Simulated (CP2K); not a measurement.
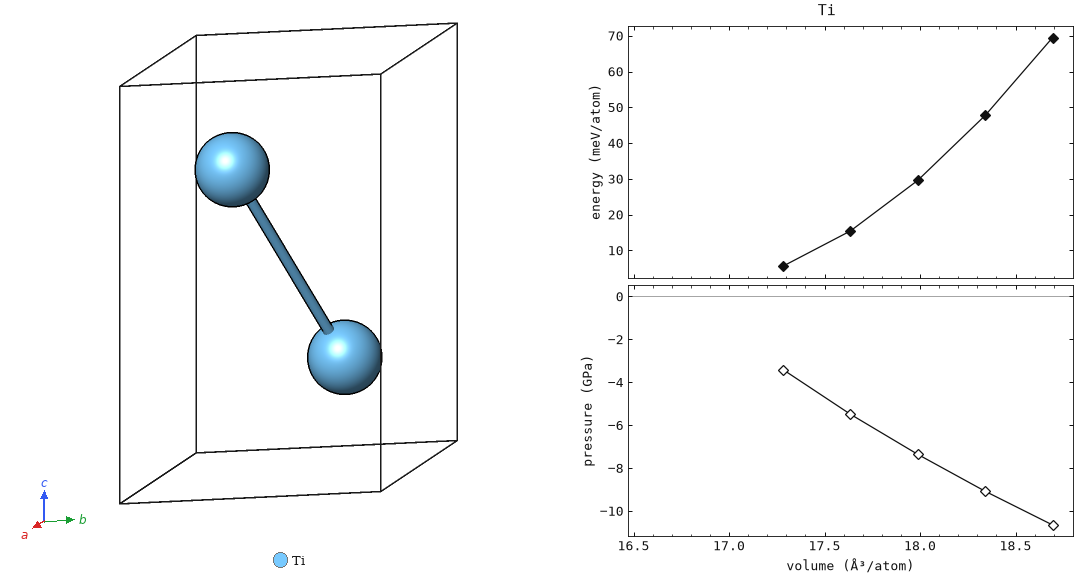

The picture above shows the energy and pressure against volume for Ti, space group P6_3/mmc (No. 194). The conventional cell is drawn beside the plot.

Structure:
```xyz
2
Lattice="2.9500 0.0000 0.0000 -1.4750 2.5548 0.0000 0.0000 0.0000 4.6800" Properties=species:S:1:pos:R:3 pbc="T T T"
Ti    1.4750    0.8516    3.5100
Ti    0.0000    1.7032    1.1700
```

Calculation (CP2K 2026.2): DFT in Gaussian orbitals with a plane-wave density, no spin polarisation; energies at scaled volumes of the given cell, shape and fractions fixed, counted from the fit's minimum, third-order Birch-Murnaghan fit. Level: PBEsol.

k mesh 10×10×6; occupations Fermi–Dirac; smearing width 0.05 eV; potentials GTH PBE with UZH TZVP basis; density cutoff 6123 eV; program settings ngrids 4, basis sets Ti TZVP-MOLOPT-PBE-GTH-q12, cutoff ry 450 Ry, rel cutoff ry 60 Ry.

The points at volume 16.58 Å³/atom and 16.93 Å³/atom are left out of the plot. What values does the calculation give there?

| volume (Å³/atom) | energy (meV/atom) | pressure (GPa) |
| --- | --- | --- |
| 16.58 | 0.80 | 1.37 |
| 16.93 | 0.58 | −1.13 |

Note: shape and atomic fractions are frozen while scaling, which makes layered, chain and framework solids too stiff.

The PBEsol equation of state behind this (2 atoms in its input) took 9.1 min (wall time) on one thread of Arm Neoverse V1. The host was shared with other jobs, which can slow a run.
